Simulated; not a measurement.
# The vacancy V_N in AlN (F-43m) at charge 0, part 2 of 2

Wanted: the geometry of V_N at charge 0 in AlN (F-43m), and the states that it brings. We take a cell of 54 host atoms with 1 N taken out.

Plane-wave PAW DFT, r2SCAN; relaxation and single points of a defect supercell.

So far: Set-up; Relaxing the atoms, r2SCAN.

### Step 2. Relaxing the atoms, r2SCAN (continued)

Level of this step: plane-wave PAW DFT, r2SCAN; relaxation of all atoms of a defect supercell; PAW set soft_1.

Relaxation path:

```
step  energy less that of the first step (eV)  largest force component (eV/Å)
   1                                   0.0000                          2.1763
   2                                  -1.3908                          1.2234
   3                                  -1.7611                          1.7070
   4                                  -2.0318                          0.1508
   5                                  -2.0436                          0.0607
   6                                  -2.0031                          0.4124
   7                                  -2.0458                          0.0194
```

Relaxation step 6 was tried and not accepted.

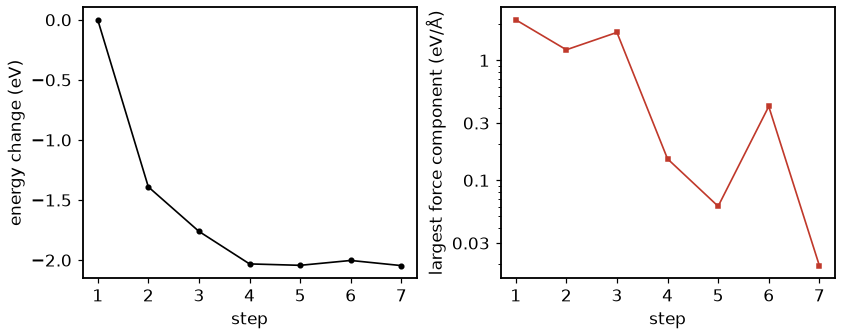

Energy and largest force along the relaxation.

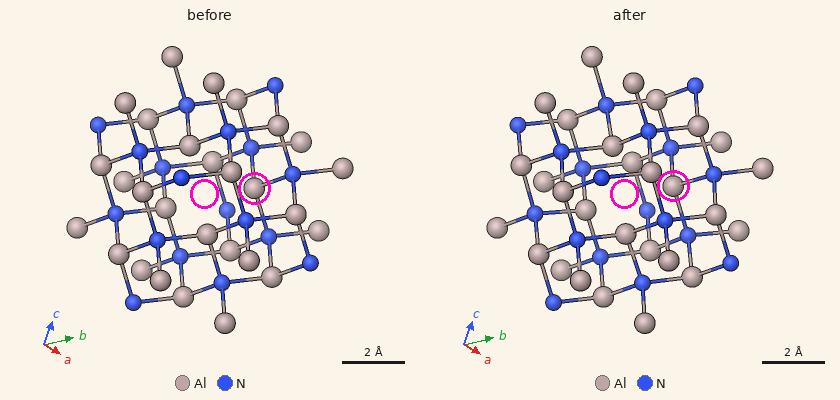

Before and after: the atoms that start within 5 Å of the centre. Al32, which moves most, is ringed if it is among them. A ring with no atom in it marks the empty centre.

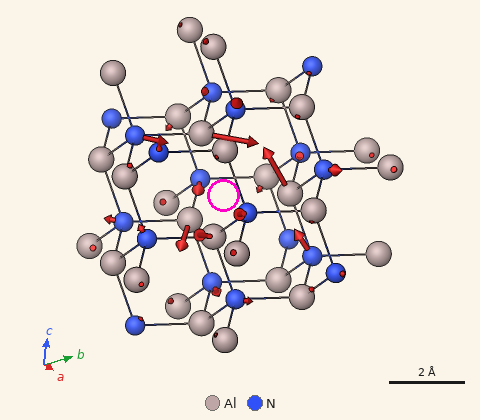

Displacements in the relaxation from the typed sites near the centre, exaggerated, the mean shift taken out; the longest in the cell stands for 0.10 Å. A ring marks the centre wherever it is empty.

The atoms that moved most (Å, from the sites as typed, ahead of the random displacement, the mean shift of all atoms taken out):

```
atom      dx      dy      dz  length
Al32   0.041   0.075  -0.052   0.100
Al28   0.041  -0.052   0.075   0.100
Al44  -0.014  -0.070  -0.070   0.100
Al27  -0.053   0.043   0.043   0.081
 N31   0.020   0.040  -0.034   0.056
 N24   0.020  -0.034   0.040   0.056
 N45  -0.014  -0.036  -0.035   0.052
 N10  -0.024   0.031   0.030   0.050
```

The largest force component ends at 0.0194 eV/Å, within the tolerance of 0.02 eV/Å. The energy fell by 2.05 eV, counted from the randomly displaced start.

Neighbours of the ideal centre at the end:

```
atom  distance (Å)
Al44         1.771
Al28         1.782
Al32         1.785
Al27         1.819
 N24         2.943
 N31         2.947
 N10         2.950
 N45         2.951
 N12         2.998
 N16         2.999
 N39         3.006
 N43         3.008
```

### Step 3. Levels and charges at this geometry

Defect states can disperse in a cell of this size, so the energy is taken again at a 2×2×2 shifted mesh, on the relaxed structure. This run also reports how far each state near the gap is spread, and the spin density at the nuclei.

The sampling is now a 2×2×2 shifted mesh.

File q0_M1.point/input.yaml:

```yaml
crystal:
  checkpoint: "../q0_M1.relax.run"
  host: checkpoint
basis:
  ecutwfc: 500
  xc_grid: 2
hamiltonian:
  xc: r2scan
  pseudopotentials: { kind: paw, paw: { folder: soft_1 } }
kpoints:
  mp_grid: { grid: [2, 2, 2], shift: [0.5, 0.5, 0.5] }
magnetization:
  spin_polarized: true
  initial_magnetization: 1
  spin_locking: { lock_magnetization: hard }
scf:
  occupations: { method: fermi_dirac, width: 0.01 }
  max_iter: 100
output:
  forces: true
  eigenvalues: true
  charged_corrections:
    epsilon: 4.64
    static_epsilon: 8.51
    defect_position: [0.416667, 0.416667, 0.416667]
  eigenstates: { localisation: true }
  populations: true
  efg: {}
  band_densities: [{ bands: [v1, v1] }, { bands: [c1, c1] }]
  write_density: true
  write_potential: true
  volumetric_format: npy
checkpoint:
  read: "../q0_M1.relax.run"
  write: "../q0_M1.point.run"
  compress: false
  write_wavefunctions: false
  write_every: 100000
```

The run is started by

```bash
$ dft run input.yaml --threads 4 --pin off --max-ram 7536MiB --backend cpu --events-out ev --progress --plain --runs-dir out
```

Numbers of over 12 decimals in the logs are rounded to 6 here.

What it wrote:

```text
[...]
crystal.checkpoint: the structure is that of <dir>, a `relax` run, at its step 7: its result, under r2scan at a charge of 0 e; 53 atoms read, 0 with a starting moment; crystal.structure_sha256 for this input is
[...]
Crystal: 53 atoms, lattice volume = 513.928 Å³
Basis set: ecut = 500 eV, 13107 PW (Γ), exchange–correlation on 144×144×144 points (8 copies of the dense FFT grid, shifted against one another)
Bands: 159, of which v1, the nominal top of the filled ones, is band 106 counted from 1 (105 counted from 0)
Symmetry: 1 space group operations
[...]
k-points: 4 of 8 (time reversal used)
[...]
Stability of the state it starts from, as read at its close in the collinear treatment: not read, because the mixer in use, unlike msr1, does not test its closes by its own steps (another_mixer); its run was given moments
Starting moments: Σ|m| = 1 μB on 53 of 53 sites; this step starts from the density that it was given
[...]
SCF iter  11: F=-24673.616947 eV  HF=-24673.616947 eV  |F-HF|=3.02e-9  |Δ(HF+E_count)|=   1.02e-8  Δρ=7.84e-7 (↑7.66e-7 ↓7.84e-7)  dr2=1.08e-8  dr2_τ=7.14e-11  dr2_m=9.85e-11  M=1.000 μB ∫|m|=1.159 μB  ethr=1.29e-11  ⟨swp⟩=6.8  Hψ=5629  notcnv=0
SCF 1 converged in 11 iterations: F = -24673.616947 eV  dr2 = 1.08e-8
[...]
this state was not tested for a lower state beside it, because the mixer in use, unlike msr1, does not test its closes by its own steps (another_mixer; see scf.mixing.algorithm and scf.lower_state_search)
SCF converged after 11 iterations
Magnetization: 1.0000 μB (106.0000 up, 105.0000 down)
Absolute magnetization: 1.1660 μB (∫|ρ↑−ρ↓|, with the PAW one-centre terms)
[...]
Per-site moments (μB) at R_I (Å): [(0.000246039, 0.755663), (0.000361575, 0.755518), (0.00243243, 0.755518), [... 50 left out ...]
Free energy (F): -24673.616947 eV
[...]
Internal energy: -24673.616947 eV  (E = F + TS)
E sigma→0 (E₀):  -24673.616947 eV
Fermi energy:    11.450386 (↑ 11.450386, ↓ 9.915339) eV
[...]
--- Forces (eV/Å), atoms counted from 1 ---
  atom   1  Al     0.05529273     0.05314298     0.05783777
  atom   2  N     -0.04907824    -0.03880782    -0.03318249
  [... 7 atoms left out ...]
  atom  10  N     -0.06929521     0.00947509     0.00964123
  [... 1 atom left out ...]
  atom  12  N      0.06839423     0.03462256    -0.01488661
  [... 3 atoms left out ...]
  atom  16  N      0.06869309    -0.01345023     0.03260341
  [... 7 atoms left out ...]
  atom  24  N      0.05638271    -0.07170421    -0.03398459
  [... 2 atoms left out ...]
  atom  27  Al     0.09558170     0.14287115     0.14375442
  atom  28  Al    -0.02819200    -0.10811619    -0.07581693
  [... 2 atoms left out ...]
  atom  31  N      0.05834302    -0.03373988    -0.07119719
  atom  32  Al    -0.02975885    -0.08026797    -0.10838468
  [... 11 atoms left out ...]
  atom  44  Al    -0.13473575    -0.03015056    -0.03299269
  atom  45  N      0.01506945    -0.07062248    -0.07393434
  [... 8 atoms left out ...]
  max |Σ_I F_I| component: 1.22e-2 eV/Å
--- PAW observables at the nuclei: V_zz in 10²¹ V/m², potentials from the cell's mean, atoms counted from 1 ---
  [... 18 lines on atoms farther from the defect left out ...]
  atom  10  N  V_zz =    +1.546122   η = 0.0848   by run symmetry: allowed
            electrostatic potential = -517.750219 V   contact ρ = 1410.949849 e/Å³   contact ρ_s (e/Å³): all electrons -0.026525, valence -0.027740
  [... 2 lines on atoms farther from the defect left out ...]
  atom  12  N  V_zz =    +0.628327   η = 0.3535   by run symmetry: allowed
[...]
atom  16  N  V_zz =    +0.628631   η = 0.3562   by run symmetry: allowed
[...]
atom  24  N  V_zz =    +1.559293   η = 0.1490   by run symmetry: allowed
[...]
atom  27  Al V_zz =    +2.888064   η = 0.3002   by run symmetry: allowed
[...]
atom  28  Al V_zz =    +2.699189   η = 0.2779   by run symmetry: allowed
[...]
atom  31  N  V_zz =    +1.560125   η = 0.1505   by run symmetry: allowed
[...]
atom  32  Al V_zz =    +2.696515   η = 0.2789   by run symmetry: allowed
[...]
atom  44  Al V_zz =    +2.575983   η = 0.2618   by run symmetry: allowed
[...]
atom  45  N  V_zz =    +1.553013   η = 0.1338   by run symmetry: allowed
[...]
--- Band table (eV; the first three rows and the last of 8) ---
[...]
[... further k-points left out ...]
--- Löwdin populations: 53 sites ---
  site symbol       q [e]    m [muB]
     0     Al      1.8505     0.0012
     1      N      6.0843     0.0009
  [... 7 atoms left out ...]
     9      N      6.0598    -0.0017
  [... 1 atom left out ...]
    11      N      6.0752     0.0258
  [... 3 atoms left out ...]
    15      N      6.0752     0.0258
  [... 7 atoms left out ...]
    23      N      6.0564    -0.0017
  [... 2 atoms left out ...]
    26     Al      2.1203     0.1580
    27     Al      2.1337     0.1481
  [... 2 atoms left out ...]
    30      N      6.0564    -0.0017
    31     Al      2.1337     0.1482
  [... 11 atoms left out ...]
    43     Al      2.1330     0.1322
    44      N      6.0588    -0.0012
  [... 8 atoms left out ...]
  spilling = 0.008401 (of n_electrons = 211.000000)
--- Band densities, each state counted as filled ---
  window                                       electrons  max residual (eV)  cut levels
  bands: [v1, v1]                    1.000000 + 1.000000             3.8e-4           0
  bands: [c1, c1]                    1.000000 + 1.000000             3.5e-4           0
```

Wall time 97 s (4 threads of Arm Neoverse V2, shared host); peak memory 2.7 GiB; 6.2 min of CPU time.

The column dr2 measures how far the density is from self-consistency, as an energy; F and HF (Harris–Foulkes) agree once it is small.

Under r2SCAN at a 2×2×2 shifted mesh the largest force component on this structure is 0.16 eV/Å, so it isn't at rest in these settings.

States next to the filling edge at the first k-point, on the run's own zero (eigenstates.tsv). The participation number counts the atoms that a state is spread over, of 53; bands count from 0.

```
spin  band  energy (eV)  occupation  participation  largest share on  share
down    99        7.197        1.00           30.1               N24   0.05
down   100        7.254        1.00           28.7               N53   0.06
down   101        7.258        1.00           29.1               N53   0.06
down   102        7.460        1.00           29.8               N51   0.05
down   103        7.460        1.00           30.3                N6   0.06
down   104        7.606        1.00           13.7              Al44   0.13
down   105       12.150        0.00           16.4              Al27   0.16
down   106       12.645        0.00           14.6              Al28   0.14
down   107       12.781        0.00           25.2              Al44   0.09
down   108       12.898        0.00           35.9              Al44   0.09
down   109       12.920        0.00           46.5              Al32   0.04
  up   100        7.236        1.00           29.4               N53   0.06
  up   101        7.246        1.00           29.3               N53   0.06
  up   102        7.376        1.00           18.6              Al44   0.10
  up   103        7.448        1.00           29.2               N51   0.05
  up   104        7.449        1.00           29.9               N35   0.06
  up   105       11.147        1.00           12.5              Al27   0.15
  up   106       12.386        0.00           17.2              Al44   0.14
  up   107       12.573        0.00           34.4              Al27   0.08
  up   108       12.698        0.00           16.2              Al28   0.12
  up   109       12.913        0.00           44.9              Al28   0.05
  up   110       13.138        0.00           46.3              Al27   0.05
```

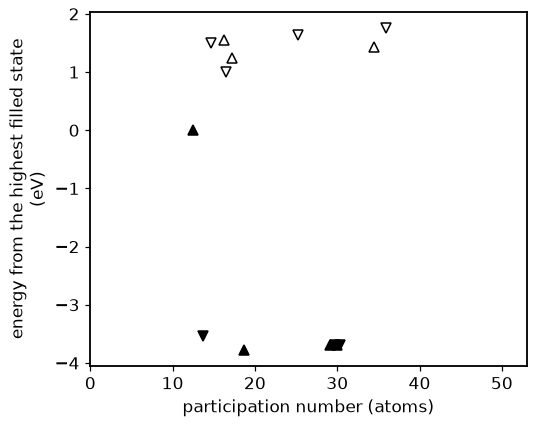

States next to the filling edge at the first k-point: energy against spread. Filled marks are occupied, open marks empty; triangles up and down are the spins.

Under r2SCAN at the first k-point of a 2×2×2 shifted mesh, the highest filled state is spin up, spread over 13 of 53 atoms, and the lowest empty one, 1.00 eV above it, is spin down, spread over 16 of 53 atoms.

Löwdin populations of the atoms near the centre, and their excess over far atoms of the same element, which can also hold differences between inequivalent host sites (the log counts sites from 0):

```
atom  distance from the centre (Å)  electrons  excess
Al44                          1.77      2.133   0.280
Al28                          1.78      2.134   0.280
Al32                          1.78      2.134   0.280
Al27                          1.82      2.120   0.267
 N24                          2.94      6.056  -0.027
 N31                          2.95      6.056  -0.027
 N10                          2.95      6.060  -0.024
 N45                          2.95      6.059  -0.025
```

The atoms' spheres hold 0.28 of the 1 μB, none over 0.03 μB.

Contact couplings A = (2/3) μ0 ge μB gN μN ρs / (2S h), for each element's most abundant magnetic isotope:

```
atom  isotope  distance from the centre (Å)  contact spin density (e/Å³)  A (MHz)
Al27     27Al                          1.82                        0.947    163.6
Al32     27Al                          1.78                        0.819    141.4
Al28     27Al                          1.78                        0.818    141.3
Al44     27Al                          1.77                        0.690    119.1
 Al7     27Al                          4.62                        0.115     19.9
 Al3     27Al                          4.62                        0.115     19.9
Al25     27Al                          4.61                        0.106     18.4
Al21     27Al                          4.62                        0.106     18.4
 N29      14N                          3.03                        0.328     15.7
 N33      14N                          3.03                        0.328     15.7
```

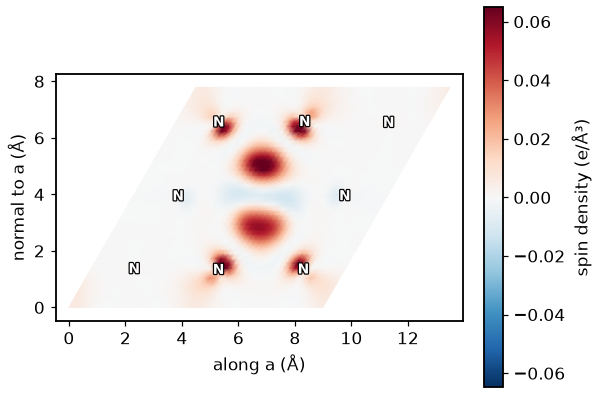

Spin density in the ac plane at fractional y = 0.417, through the centre, with atoms of N within 0.45 Å of it.

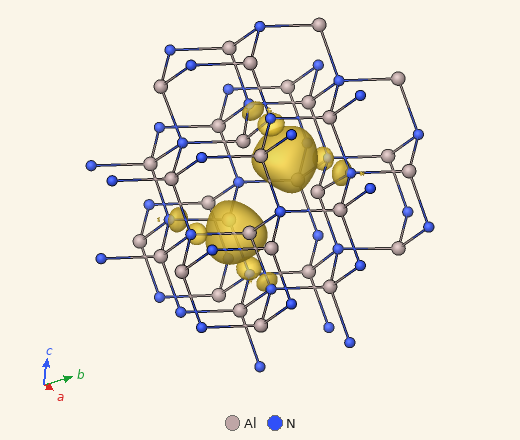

Surface of spin density = 0.032 e/Å³, which holds about 50 % of the integral of its size. Atoms within 5.5 Å of the centre are drawn.

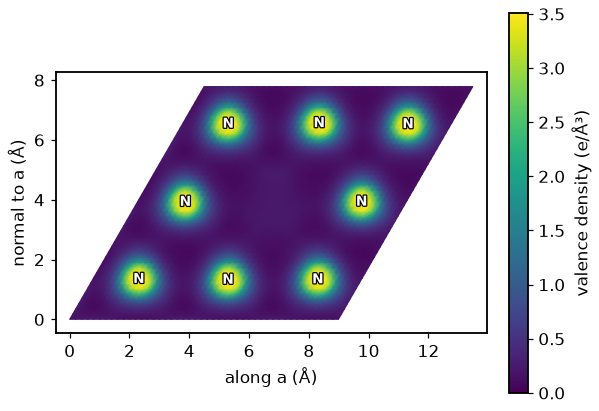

Valence density in the ac plane at fractional y = 0.417, through the centre, with atoms of N within 0.45 Å of it. It is the smooth field of the valence electrons, not physical close to the nuclei.

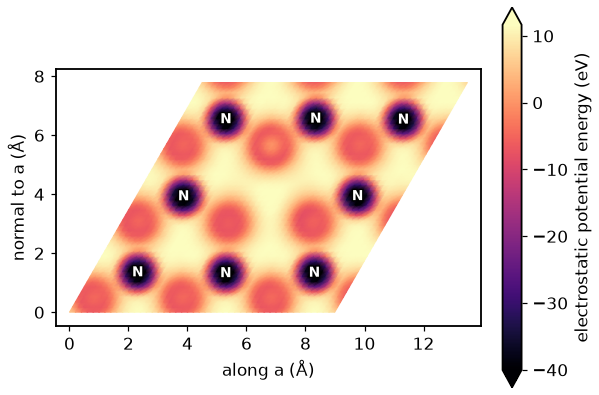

Electrostatic potential energy in the ac plane at fractional y = 0.417, through the centre, with atoms of N within 0.45 Å of it. With pseudopotentials it is smooth inside the atoms' cores, unlike the true potential.

From the caveats of place-levels on the r2SCAN run of this state at a 2×2×2 shifted mesh, each cut to its opening words:

- charge 0 (1 μB): its alignment with the host at atomic sites is doubtful: the mean over the far sites moves by -0.0754 eV from their farther parts to their nearer, more than [...]
- charge 0 (1 μB): flagged: stability check not made

### Step 4. Summary of results

| Property | Result |
| --- | --- |
| charge | 0 |
| total moment | 1.00 μB, locked in the input |
| energy gained in the first finished relaxation of this state as set up | 2.05 eV, from the randomly displaced start |
| largest displacement from the ideal sites | 0.10 Å |
| atoms nearest to the centre | Al 1.77, Al 1.78, Al 1.78, Al 1.82, N 2.94, N 2.95, N 2.95, N 2.95, N 3.00, N 3.00, N 3.01 Å |
| highest filled state at the first k-point | spin up, spread over 13 of 53 atoms |
| lowest empty state at the first k-point | 1.00 eV above it, spin down, spread over 16 of 53 atoms |

**Reading.** At charge 0 the cell relaxes by 2.05 eV from its start (a figure that depends in part on that start) in its first finished relaxation; after the last one (r2SCAN) atoms stand up to 0.10 Å from the ideal sites; at the first k-point the highest filled state is spread over 13 of 53 atoms and the lowest empty one lies 1.00 eV above it. place-levels (r2SCAN) holds charge 0 at 1 μB, and puts (+1/0) at 3.66 eV and (0/−1) at 4.48 eV (with band filling) above the valence top, with a gap of 3.99 eV. The energy fell by 2.046 eV from the randomly displaced start; against the sites as typed, Al32 ends farthest off, by 0.10 Å, once the mean shift is taken out. Keep in mind: the images are only 9.0 Å apart; r2SCAN makes the gap too small and tends to spread out bound carriers; force components of up to 0.16 eV/Å remain in a run at the final settings.

[Logs are printed without paths, hosts, clocks, repeated set-up lines and the standing remarks that a program may print on its own settings, such as how far it seeks lower states.]

[Hosts, paths, dates, database ids (printed as entryN), source tags and the programs' standing remarks are cut or masked in the printed files.]

[A defect's name tells the site on which it was built; relaxed atoms can leave that site.]

[For some hosts the program warned that the k-mesh of the response run may be too coarse for force constants and the static dielectric constant; such warnings are not shown here.]
